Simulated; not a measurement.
# CH4N2O: single points with varied inputs

How do the results and run time of CH4N2O respond when the settings are drawn wide?

The runs use an electronic-structure code, Gaussian basis; the settings change from run to run.

1 further run of the same task is left out (it didn't finish).

## (1) The geometry

The structure was relaxed beforehand with PBE0-D4 in a triple-zeta def2 set.

8 atoms, charge 0, spin multiplicity 1.

Atoms are counted from 1 here; the program's logs count them from 0.

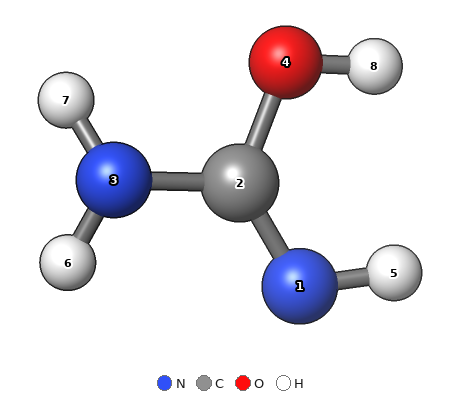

The geometry (nitrogen blue, carbon grey, oxygen red, hydrogen white); atoms are numbered from 1 in the order of the file.

Geometry (Å):

```
N    -1.0330    0.7793   -0.4254
C    -0.1106    0.0165   -0.0065
N     1.0198    0.4973    0.5832
O    -0.0743   -1.3416   -0.0223
H    -1.8377    0.2696   -0.7726
H     1.1752    1.4816    0.4579
H     1.8299   -0.0964    0.5707
H    -0.8772   -1.6636   -0.4408
```

## (2) rPW86-PBE/aug-cc-pVDZ

This run has atoms shaken by 0.03 Å, D4 dispersion, the search for lower states set to off.

in.yaml reads:

```yaml
crystal:
  periodic: [false, false, false]
  atoms:
    - {symbol: N, position_ang: [-1.011808, 0.790939, -0.419089]}
    - {symbol: C, position_ang: [-0.071012, -0.003062, -0.020225]}
    - {symbol: N, position_ang: [1.012135, 0.463572, 0.605157]}
    - {symbol: O, position_ang: [-0.041397, -1.338858, 0.027606]}
    - {symbol: H, position_ang: [-1.784113, 0.265368, -0.754058]}
    - {symbol: H, position_ang: [1.207485, 1.461786, 0.459700]}
    - {symbol: H, position_ang: [1.836226, -0.067101, 0.542274]}
    - {symbol: H, position_ang: [-0.937863, -1.667072, -0.470751]}
basis:
  gaussian: {orbitals: aug-cc-pVDZ}
hamiltonian: {xc: {name: rPW86-PBE}, dispersion: d4}
scf: {lower_state_search: off}
output: {forces: true}
```

On the command line:

```bash
$ dft run in.yaml --threads 2 --pin off --events-out ev --progress --plain --max-ram 4352MiB
```

The log of the run, shortened:

```text
Functional definition: rPW86-PBE
  name "rPW86-PBE"
  cite "Murray, Lee & Langreth, J. Chem. Theory Comput. 5, 2754 (2009) doi:10.1021/ct900365q"
  cite "Perdew, Burke & Ernzerhof, Phys. Rev. Lett. 77, 3865 (1996) doi:10.1103/PhysRevLett.77.3865"
  parent pbe
[...]
1121 factors; their error is unknown
[...]
mean field -6142.11794678 eV, -225.7186712672 hartree, gradient 9.5e-6 eV, S^2 0.000000; 0 other end points of the search recorded, 0 dependent functions left out
[...]
reference -6142.11808374 eV, -225.7186763002 hartree; 16, 16 occupied and 112, 112 virtual orbitals, 1121 factors
Total energy: -6142.24348445 eV, -225.7232846915 hartree
Atom 0 at    -1.011808     0.790939    -0.419089 Å, force     1.076261     0.573580     0.127139 eV/Å
Atom 1 at    -0.071012    -0.003062    -0.020225 Å, force    -1.659737     1.280099    -0.130044 eV/Å
Atom 2 at     1.012135     0.463572     0.605157 Å, force     1.310050     2.653991     0.864092 eV/Å
Atom 3 at    -0.041397    -1.338858     0.027606 Å, force    -3.191580    -3.146993    -2.016686 eV/Å
Atom 4 at    -1.784113     0.265368    -0.754058 Å, force    -1.359798    -0.682539    -0.567184 eV/Å
Atom 5 at     1.207485     1.461786     0.459700 Å, force    -0.351821    -0.356111     0.123390 eV/Å
Atom 6 at     1.836226    -0.067101     0.542274 Å, force     1.329944    -1.156506     0.011642 eV/Å
Atom 7 at    -0.937863    -1.667072    -0.470751 Å, force     2.846683     0.834478     1.587651 eV/Å
Dipole moment:     0.213467    -0.347891    -0.119272 e Å
Checks for a lower state left out: stability, starts, cluster_reference, orbital_swaps, neighbouring_geometries, increment
```

Run time: 2.7 s. Hardware: 2 threads of Arm Neoverse V2, shared host.

Largest force 4.915 eV/Å, dipole 2.04 D.

## (3) CCSD(T)/6-31++G**

Options: correlated electrons set to all, the search for lower states set to full.

in.yaml reads:

```yaml
crystal:
  periodic: [false, false, false]
  atoms:
    - {symbol: N, position_ang: [-1.032994, 0.779332, -0.425435]}
    - {symbol: C, position_ang: [-0.110598, 0.016523, -0.006470]}
    - {symbol: N, position_ang: [1.019825, 0.497329, 0.583159]}
    - {symbol: O, position_ang: [-0.074280, -1.341626, -0.022301]}
    - {symbol: H, position_ang: [-1.837651, 0.269607, -0.772597]}
    - {symbol: H, position_ang: [1.175173, 1.481649, 0.457874]}
    - {symbol: H, position_ang: [1.829937, -0.096450, 0.570676]}
    - {symbol: H, position_ang: [-0.877212, -1.663566, -0.440805]}
basis:
  gaussian: {orbitals: "6-31++G**"}
hamiltonian: {xc: {name: HF}}
correlation: {method: ccsd_t, electrons: all}
scf: {lower_state_search: full}
```

Launched as before.

The log of the run, shortened:

```text
Functional definition: HF
  name "HF"
  cite "Fock, Z. Phys. 61, 126 (1930) doi:10.1007/BF01340294"
  parent pbe
[...]
911 factors; integrals over basis functions are off by at most 1.4e-3 eV
[...]
mean field -6094.74218081 eV, -223.9776439800 hartree, gradient 3.2e-6 eV, S^2 0.000000; 0 other end points of the search recorded, 0 dependent functions left out
reference -6094.74218081 eV, -223.9776439800 hartree; 16, 16 occupied and 84, 84 virtual orbitals, 911 factors
second order -18.34275691 eV of doubles, -0.00000000 eV of singles
cycle   1  -18.36712743 eV  change   -2.4e-2 eV  update   9.9e-2
[...]
cycle  10  -18.91385194 eV  change   -6.0e-6 eV  update   9.1e-6
perturbative correction -0.59815114 eV, -0.0219816491 hartree
Total energy: -6114.25418389 eV, -224.6946968674 hartree
```

It took 12 s on 2 threads of Arm Neoverse V2, shared host; peak memory 0.51 GiB.

T1 0.012.

## (4) CCSD/cc-pVDZ

Options: atoms shaken by 0.15 Å, correlated electrons set to all, high accuracy, the search for lower states set to full.

in.yaml reads:

```yaml
crystal:
  periodic: [false, false, false]
  atoms:
    - {symbol: N, position_ang: [-1.090442, 0.489724, -0.652790]}
    - {symbol: C, position_ang: [-0.003630, -0.046502, 0.059202]}
    - {symbol: N, position_ang: [1.292507, 0.525105, 0.668693]}
    - {symbol: O, position_ang: [0.077820, -1.413016, -0.311527]}
    - {symbol: H, position_ang: [-2.158736, 0.157454, -0.674966]}
    - {symbol: H, position_ang: [1.147151, 1.545142, 0.423347]}
    - {symbol: H, position_ang: [1.889421, -0.297704, 0.505607]}
    - {symbol: H, position_ang: [-0.939425, -1.541021, -0.509820]}
basis:
  gaussian: {orbitals: cc-pVDZ}
hamiltonian: {xc: {name: HF}}
correlation: {method: ccsd, electrons: all}
accuracy: high
scf: {lower_state_search: full}
```

The command is unchanged.

The log of the run, shortened:

```text
Functional definition: HF
  name "HF"
  cite "Fock, Z. Phys. 61, 126 (1930) doi:10.1007/BF01340294"
  parent pbe
[...]
1791 factors; integrals over basis functions are off by at most 3.0e-9 eV
[...]
mean field -6090.41113952 eV, -223.8184811483 hartree, gradient 2.9e-8 eV, S^2 0.000000; 0 other end points of the search recorded, 0 dependent functions left out; unrestricted orbitals would lower it
reference -6090.41113952 eV, -223.8184811483 hartree; 16, 16 occupied and 60, 60 virtual orbitals, 1791 factors
second order -18.76842458 eV of doubles, -0.00000000 eV of singles
cycle   1  -18.63439712 eV  change    1.3e-1 eV  update   1.2e-1
[...]
cycle  26  -19.35613409 eV  change   6.6e-10 eV  update   2.9e-9
Total energy: -6109.76727361 eV, -224.5298059561 hartree
```

Wall time 11 s (2 threads of Arm Neoverse V2, shared host); peak memory 0.48 GiB.

T1 0.017.

## (5) PBE-QIDH/aug-cc-pVDZ

Set apart from the defaults: a point charge of 2.00 e beside it, high accuracy.

in.yaml reads:

```yaml
crystal:
  periodic: [false, false, false]
  atoms:
    - {symbol: N, position_ang: [-1.032994, 0.779332, -0.425435]}
    - {symbol: C, position_ang: [-0.110598, 0.016523, -0.006470]}
    - {symbol: N, position_ang: [1.019825, 0.497329, 0.583159]}
    - {symbol: O, position_ang: [-0.074280, -1.341626, -0.022301]}
    - {symbol: H, position_ang: [-1.837651, 0.269607, -0.772597]}
    - {symbol: H, position_ang: [1.175173, 1.481649, 0.457874]}
    - {symbol: H, position_ang: [1.829937, -0.096450, 0.570676]}
    - {symbol: H, position_ang: [-0.877212, -1.663566, -0.440805]}
basis:
  gaussian: {orbitals: aug-cc-pVDZ, point_charges: [{charge: 2.00, position_ang: [4.975, 0.627, 0.513]}]}
hamiltonian: {xc: {name: PBE-QIDH}}
accuracy: high
output: {forces: true}
```

Same command.

The log of the run, shortened:

```text
Functional definition: PBE-QIDH
  name "PBE-QIDH"
  cite "Brémond, Sancho-García, Pérez-Jiménez & Adamo, J. Chem. Phys. 141, 031101 (2014) doi:10.1063/1.4890314"
  cite "Perdew, Burke & Ernzerhof, Phys. Rev. Lett. 77, 3865 (1996) doi:10.1103/PhysRevLett.77.3865"
[...]
2570 factors; integrals over basis functions are off by at most 3.2e-9 eV
[...]
mean field -6114.17884572 eV, -224.6919282408 hartree, gradient 2.0e-8 eV, S^2 0.000000; 0 other end points of the search recorded, 0 dependent functions left out
4 core orbitals not correlated: weight in the atoms' cores, before any rotation towards them, 1.000 or more for the frozen orbitals, at most 0.000 for the correlated occupied ones
reference -6114.17884770 eV, -224.6919283137 hartree; 12, 12 occupied and 112, 112 virtual orbitals, 2570 factors
second order -21.24930575 eV of doubles, -0.00000000 eV of singles
[...]
Total energy: -6121.26194962 eV, -224.9522275080 hartree
Atom 0 at    -1.032994     0.779332    -0.425435 Å, force     0.561786     0.321762     0.076401 eV/Å
Atom 1 at    -0.110598     0.016523    -0.006470 Å, force    -1.113700    -1.286468    -0.896155 eV/Å
Atom 2 at     1.019825     0.497329     0.583159 Å, force     0.929222     0.788899     0.614009 eV/Å
Atom 3 at    -0.074280    -1.341626    -0.022301 Å, force     0.332741     0.422566     0.082575 eV/Å
Atom 4 at    -1.837651     0.269607    -0.772597 Å, force    -0.196499     0.055128     0.102593 eV/Å
Atom 5 at     1.175173     1.481649     0.457874 Å, force    -0.279185     0.306155     0.034555 eV/Å
Atom 6 at     1.829937    -0.096450     0.570676 Å, force     0.197138    -0.338289    -0.021328 eV/Å
Atom 7 at    -0.877212    -1.663566    -0.440805 Å, force    -0.010930    -0.140717     0.044708 eV/Å
Dipole moment:    -0.754587    -0.316230    -0.247174 e Å
```

Wall time 26 s (2 threads of Arm Neoverse V2, shared host); peak memory 0.62 GiB.

Largest force 1.923 eV/Å, dipole 4.11 D.

## (6) RPA/6-31G

This run has high accuracy.

in.yaml: that of step 5 with these lines changed.

```diff
@@ -12,5 +12,5 @@
 basis:
-  gaussian: {orbitals: aug-cc-pVDZ, point_charges: [{charge: 2.00, position_ang: [4.975, 0.627, 0.513]}]}
-hamiltonian: {xc: {name: PBE-QIDH}}
+  gaussian: {orbitals: 6-31G}
+hamiltonian: {xc: {name: PBE0}}
+correlation: {method: rpa}
 accuracy: high
-output: {forces: true}
```

Same command.

The log of the run, shortened:

```text
Functional definition: PBE0
  name "PBE0"
  cite "Adamo & Barone, J. Chem. Phys. 110, 6158 (1999) doi:10.1063/1.478522"
  cite "Perdew, Burke & Ernzerhof, Phys. Rev. Lett. 77, 3865 (1996) doi:10.1103/PhysRevLett.77.3865"
  parent pbe
[...]
1134 factors; integrals over basis functions are off by at most 3.4e-9 eV
[...]
mean field -6119.83115858 eV, -224.8996469073 hartree, gradient 5.1e-8 eV, S^2 0.000000; 0 other end points of the search recorded, 0 dependent functions left out
4 core orbitals not correlated: weight in the atoms' cores, before any rotation towards them, 1.000 or more for the frozen orbitals, at most 0.000 for the correlated occupied ones
reference -6090.70589822 eV, -223.8293133309 hartree; 12, 12 occupied and 28, 28 virtual orbitals, 1134 factors
Total energy: -6106.45121871 eV, -224.4079431862 hartree
```

It took 2 s on 2 threads of Arm Neoverse V2, shared host.

## (7) r2SCAN0/aug-cc-pVDZ

Set apart from the defaults: D4 dispersion, high accuracy.

in.yaml: that of step 6 with these lines changed.

```diff
@@ -12,5 +12,5 @@
 basis:
-  gaussian: {orbitals: 6-31G}
-hamiltonian: {xc: {name: PBE0}}
-correlation: {method: rpa}
+  gaussian: {orbitals: aug-cc-pVDZ}
+hamiltonian: {xc: {name: r2SCAN0}, dispersion: d4}
 accuracy: high
+output: {forces: true}
```

The command is unchanged.

The log of the run, shortened:

```text
Functional definition: r2SCAN0
  name "r2SCAN0"
  cite "Bursch, Neugebauer, Ehlert & Grimme, J. Chem. Phys. 156, 134105 (2022) doi:10.1063/5.0086040"
  cite "Furness, Kaplan, Ning, Perdew & Sun, J. Phys. Chem. Lett. 11, 8208 (2020) doi:10.1021/acs.jpclett.0c02405"
  cite "Furness, Kaplan, Ning, Perdew & Sun, J. Phys. Chem. Lett. 11, 9248 (2020) doi:10.1021/acs.jpclett.0c03077"
  parent r2scan
[...]
2570 factors; integrals over basis functions are off by at most 3.2e-9 eV
[...]
mean field -6126.16709375 eV, -225.1324882303 hartree, gradient 2.3e-8 eV, S^2 0.000000; 0 other end points of the search recorded, 0 dependent functions left out
[...]
reference -6126.16709500 eV, -225.1324882760 hartree; 16, 16 occupied and 112, 112 virtual orbitals, 2570 factors
Total energy: -6126.19721461 eV, -225.1335951513 hartree
Atom 0 at    -1.032994     0.779332    -0.425435 Å, force    -0.219327     0.203776    -0.089846 eV/Å
Atom 1 at    -0.110598     0.016523    -0.006470 Å, force     0.123038    -0.146080     0.034744 eV/Å
Atom 2 at     1.019825     0.497329     0.583159 Å, force     0.070240     0.020605     0.042814 eV/Å
Atom 3 at    -0.074280    -1.341626    -0.022301 Å, force    -0.129754    -0.094425    -0.075891 eV/Å
Atom 4 at    -1.837651     0.269607    -0.772597 Å, force     0.047455    -0.030740     0.017335 eV/Å
Atom 5 at     1.175173     1.481649     0.457874 Å, force    -0.004983    -0.022652    -0.005565 eV/Å
Atom 6 at     1.829937    -0.096450     0.570676 Å, force    -0.025228     0.005500    -0.004025 eV/Å
Atom 7 at    -0.877212    -1.663566    -0.440805 Å, force     0.138559     0.064016     0.080435 eV/Å
Dipole moment:     0.178432    -0.331908    -0.109361 e Å
```

Run time: 13 s. Hardware: 2 threads of Arm Neoverse V2, shared host; peak memory 0.51 GiB.

Largest force 0.313 eV/Å, dipole 1.88 D.

## (8) HSE06/ANO-RCC-VTZP

Set apart from the defaults: density fitting with def2-universal-jkfit, D4 dispersion.

in.yaml: that of step 7 with these lines changed.

```diff
@@ -12,5 +12,4 @@
 basis:
-  gaussian: {orbitals: aug-cc-pVDZ}
-hamiltonian: {xc: {name: r2SCAN0}, dispersion: d4}
-accuracy: high
+  gaussian: {orbitals: ANO-RCC-VTZP, fitting: {mean_field: def2-universal-jkfit}}
+hamiltonian: {xc: {name: HSE06}, dispersion: d4}
 output: {forces: true}
```

The command is unchanged.

The log of the run, shortened:

```text
Functional definition: HSE06
  name "HSE06"
  cite "Heyd, Scuseria & Ernzerhof, J. Chem. Phys. 118, 8207 (2003) doi:10.1063/1.1564060"
  cite "Krukau, Vydrov, Izmaylov & Scuseria, J. Chem. Phys. 125, 224106 (2006) doi:10.1063/1.2404663"
  cite "Heyd & Scuseria, J. Chem. Phys. 120, 7274 (2004) doi:10.1063/1.1668634"
  cite "Ernzerhof & Perdew, J. Chem. Phys. 109, 3313 (1998) doi:10.1063/1.476928"
  cite "Perdew, Burke & Ernzerhof, Phys. Rev. Lett. 77, 3865 (1996) doi:10.1103/PhysRevLett.77.3865"
  parent pbe
[...]
  # The whole range is PBE's own exchange, as in plane waves. The composition of these papers is wPBEh.
[...]
378 factors; integrals over basis functions are off by at most 4.9e-1 eV
378 factors; integrals over basis functions are off by at most 3.3e-7 eV
[...]
reference -6128.48816065 eV, -225.2177858653 hartree; 16, 16 occupied and 160, 160 virtual orbitals, 378 factors
Total energy: -6128.57088254 eV, -225.2208258388 hartree
Relativity: scalar
Atom 0 at    -1.032994     0.779332    -0.425435 Å, force    -0.032959    -0.001263    -0.008417 eV/Å
Atom 1 at    -0.110598     0.016523    -0.006470 Å, force    -0.003753    -0.012681    -0.013807 eV/Å
Atom 2 at     1.019825     0.497329     0.583159 Å, force     0.027716     0.016108     0.005171 eV/Å
Atom 3 at    -0.074280    -1.341626    -0.022301 Å, force    -0.074134    -0.039122    -0.044437 eV/Å
Atom 4 at    -1.837651     0.269607    -0.772597 Å, force     0.026813     0.005856     0.011285 eV/Å
Atom 5 at     1.175173     1.481649     0.457874 Å, force     0.004023    -0.038728     0.001492 eV/Å
Atom 6 at     1.829937    -0.096450     0.570676 Å, force    -0.024881     0.025927     0.002840 eV/Å
Atom 7 at    -0.877212    -1.663566    -0.440805 Å, force     0.077175     0.043903     0.045871 eV/Å
Dipole moment:     0.176228    -0.316789    -0.106908 e Å
```

It took 4.7 s on 2 threads of Arm Neoverse V2, shared host; peak memory 0.34 GiB.

Largest force 0.100 eV/Å, dipole 1.82 D.

## (9) B3LYP5/def2-mTZVP

This run has coordinates scaled by 1.05.

in.yaml reads:

```yaml
crystal:
  periodic: [false, false, false]
  atoms:
    - {symbol: N, position_ang: [-1.084644, 0.818299, -0.446707]}
    - {symbol: C, position_ang: [-0.116128, 0.017350, -0.006793]}
    - {symbol: N, position_ang: [1.070816, 0.522195, 0.612317]}
    - {symbol: O, position_ang: [-0.077994, -1.408707, -0.023416]}
    - {symbol: H, position_ang: [-1.929533, 0.283088, -0.811227]}
    - {symbol: H, position_ang: [1.233931, 1.555731, 0.480767]}
    - {symbol: H, position_ang: [1.921434, -0.101273, 0.599209]}
    - {symbol: H, position_ang: [-0.921073, -1.746744, -0.462845]}
basis:
  gaussian: {orbitals: def2-mTZVP}
hamiltonian: {xc: {name: B3LYP5}}
output: {forces: true}
```

Launched as before.

The log of the run, shortened:

```text
Functional definition: B3LYP5
  name "B3LYP5"
  cite "Stephens, Devlin, Chabalowski & Frisch, J. Phys. Chem. 98, 11623 (1994) doi:10.1021/j100096a001"
  cite "Becke, Phys. Rev. A 38, 3098 (1988) doi:10.1103/PhysRevA.38.3098"
  cite "Lee, Yang & Parr, Phys. Rev. B 37, 785 (1988) doi:10.1103/PhysRevB.37.785"
  cite "Vosko, Wilk & Nusair, Can. J. Phys. 58, 1200 (1980) doi:10.1139/p80-159"
[...]
788 factors; their error is unknown
[...]
mean field -6127.59856575 eV, -225.1850938558 hartree, gradient 3.4e-5 eV, S^2 0.000000; 0 other end points of the search recorded, 0 dependent functions left out
[...]
reference -6127.59877346 eV, -225.1851014891 hartree; 16, 16 occupied and 77, 77 virtual orbitals, 788 factors
Total energy: -6127.59877346 eV, -225.1851014891 hartree
Atom 0 at    -1.084644     0.818299    -0.446707 Å, force     1.480873    -2.627860     0.704147 eV/Å
Atom 1 at    -0.116128     0.017350    -0.006793 Å, force    -0.757687     0.978761    -0.458220 eV/Å
Atom 2 at     1.070816     0.522195     0.612317 Å, force    -0.518752    -0.264241    -0.953103 eV/Å
Atom 3 at    -0.077994    -1.408707    -0.023416 Å, force    -1.281943     1.299858    -0.616522 eV/Å
Atom 4 at    -1.929533     0.283088    -0.811227 Å, force     1.392620     0.612697     0.621617 eV/Å
Atom 5 at     1.233931     1.555731     0.480767 Å, force    -0.284601    -1.821657     0.073737 eV/Å
Atom 6 at     1.921434    -0.101273     0.599209 Å, force    -1.492946     1.068822    -0.144863 eV/Å
Atom 7 at    -0.921073    -1.746744    -0.462845 Å, force     1.462436     0.753619     0.773208 eV/Å
Dipole moment:     0.173081    -0.319331    -0.131824 e Å
```

Wall time 1.3 s (2 threads of Arm Neoverse V2, shared host).

Largest force 3.097 eV/Å, dipole 1.86 D.

## (10) wB97/aug-pcseg-2

in.yaml reads:

```yaml
crystal:
  periodic: [false, false, false]
  atoms:
    - {symbol: N, position_ang: [-1.032994, 0.779332, -0.425435]}
    - {symbol: C, position_ang: [-0.110598, 0.016523, -0.006470]}
    - {symbol: N, position_ang: [1.019825, 0.497329, 0.583159]}
    - {symbol: O, position_ang: [-0.074280, -1.341626, -0.022301]}
    - {symbol: H, position_ang: [-1.837651, 0.269607, -0.772597]}
    - {symbol: H, position_ang: [1.175173, 1.481649, 0.457874]}
    - {symbol: H, position_ang: [1.829937, -0.096450, 0.570676]}
    - {symbol: H, position_ang: [-0.877212, -1.663566, -0.440805]}
basis:
  gaussian: {orbitals: aug-pcseg-2}
hamiltonian: {xc: {name: wB97}}
output: {forces: true}
```

Launched as before.

The log of the run, shortened:

```text
Functional definition: wB97
  name "wB97"
  cite "Chai & Head-Gordon, J. Chem. Phys. 128, 084106 (2008) doi:10.1063/1.2834918"
  cite "Becke, J. Chem. Phys. 107, 8554 (1997) doi:10.1063/1.475007"
[...]
  # The coefficients of nought are those of the uniform gas.
[...]
      + integral(e_c_pw_opposite_spin*poly(b97_u_opposite, 1, cos1, cos2, cos3, cos4))
1011 factors; their error is unknown
618 factors; integrals over basis functions are off by at most 3.8e-5 eV
[...]
mean field -6130.77954393 eV, -225.3019926477 hartree, gradient 3.8e-5 eV, S^2 0.000000; 0 other end points of the search recorded, 0 dependent functions left out
[...]
reference -6130.77952640 eV, -225.3019920037 hartree; 16, 16 occupied and 260, 260 virtual orbitals, 1011 factors
Total energy: -6130.77952640 eV, -225.3019920037 hartree
Atom 0 at    -1.032994     0.779332    -0.425435 Å, force    -0.165862    -0.031724    -0.064887 eV/Å
Atom 1 at    -0.110598     0.016523    -0.006470 Å, force    -0.039395     0.052053     0.015918 eV/Å
Atom 2 at     1.019825     0.497329     0.583159 Å, force     0.279414     0.127486     0.064824 eV/Å
Atom 3 at    -0.074280    -1.341626    -0.022301 Å, force    -0.181181    -0.157961    -0.106065 eV/Å
Atom 4 at    -1.837651     0.269607    -0.772597 Å, force     0.052087     0.030408     0.008250 eV/Å
Atom 5 at     1.175173     1.481649     0.457874 Å, force     0.001009    -0.018671     0.015794 eV/Å
Atom 6 at     1.829937    -0.096450     0.570676 Å, force    -0.028791     0.014961     0.022354 eV/Å
Atom 7 at    -0.877212    -1.663566    -0.440805 Å, force     0.082719    -0.016551     0.043812 eV/Å
Dipole moment:     0.169885    -0.340071    -0.114410 e Å
```

It took 12 s on 2 threads of Arm Neoverse V2, shared host; peak memory 0.64 GiB.

Largest force 0.314 eV/Å, dipole 1.91 D.

## (11) The runs in one table

| level | charge | multiplicity | geometry | functions | energy (eV) | time |
| --- | --- | --- | --- | --- | --- | --- |
| rPW86-PBE/aug-cc-pVDZ | 0 | 1 | shaken | 128 | -6142.243 | 2.7 s |
| CCSD(T)/6-31++G** | 0 | 1 | relaxed | 100 | -6114.254 | 12 s |
| CCSD/cc-pVDZ | 0 | 1 | shaken | 76 | -6109.767 | 11 s |
| PBE-QIDH/aug-cc-pVDZ | 0 | 1 | relaxed, point charge | 128 | -6121.262 | 26 s |
| RPA/6-31G | 0 | 1 | relaxed | 44 | -6106.451 | 2 s |
| r2SCAN0/aug-cc-pVDZ | 0 | 1 | relaxed | 128 | -6126.197 | 13 s |
| HSE06/ANO-RCC-VTZP | 0 | 1 | relaxed | 176 | -6128.571 | 4.7 s |
| B3LYP5/def2-mTZVP | 0 | 1 | scaled | 93 | -6127.599 | 1.3 s |
| wB97/aug-pcseg-2 | 0 | 1 | relaxed | 276 | -6130.780 | 12 s |

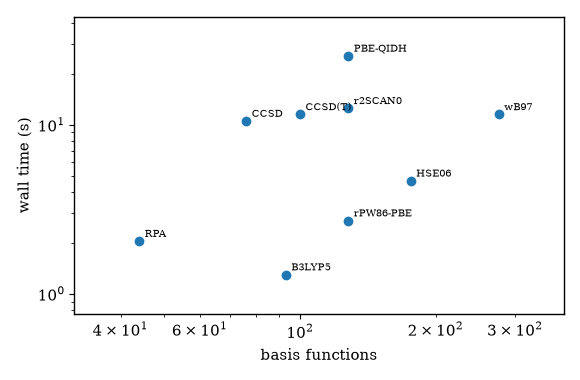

Wall time against the number of basis functions (shared host).

## (12) What came out

| quantity | value |
| --- | --- |
| runs | 9 |
| quickest | B3LYP5/def2-mTZVP, 1.3 s |
| slowest | PBE-QIDH/aug-cc-pVDZ, 26 s |
| spread of total energies, same state and geometry | 24.3 eV |
| dipole, same state and geometry | 1.82 to 1.91 D |

In words: PBE-QIDH/aug-cc-pVDZ took 20 times as long as B3LYP5/def2-mTZVP. The jobs differ in tasks and options as well as level. The totals spread over 24 eV; they can't be compared across methods or bases. At the PBE0-D4/def2-TZVP geometry and in the same state, runs without warnings or point charges leave forces up to 0.31 eV/Å (wB97/aug-pcseg-2), against 4.9 eV/Å where the atoms were moved. At that geometry and state the dipole changes by 5 % between the lowest and highest value.
